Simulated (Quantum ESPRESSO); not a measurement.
# Infrared lines of InP

InP in the cubic space group F4̄3m, a = 5.823 Å. The modes were computed with LDA in Quantum ESPRESSO (a plane-wave cutoff of 1048 eV and 8 × 8 × 8 k-points), at the computed lattice constants. Each line is drawn with a width of 12 cm⁻¹, chosen for the plot; the lines are those of transverse modes, and the longitudinal ones of polar modes lie higher.

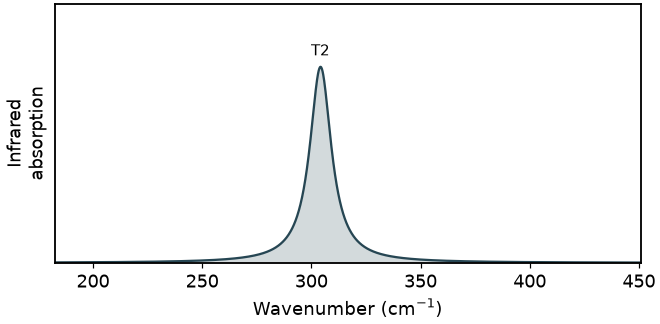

With two atoms in the primitive cell there are 3 optical modes. The two transverse ones lie at 304.2 cm⁻¹; the longitudinal one is lifted by its electric field.

Wall times in the study that this comes from, which may hold more runs than are used here (LDA, InP, 2 atoms, k-mesh 8×8×8, cutoff 77 Ry), on shared hosts:

| program | run | hardware | wall time |
| --- | --- | --- | --- |
| Quantum ESPRESSO's pw.x | SCF | 4 MPI ranks of Arm Neoverse V2 | 13 s |
| Quantum ESPRESSO's ph.x | phonons by linear response | 4 MPI ranks of Arm Neoverse V2 | 4.9 min |
| Quantum ESPRESSO's dynmat.x | zone-centre modes, IR and Raman | 1 thread of Arm Neoverse V2 | 0.47 s |

Each time is that of one step. Some steps read the files of earlier runs, which need not all be listed here.

[This study's Quantum ESPRESSO runs used version 7.5.]
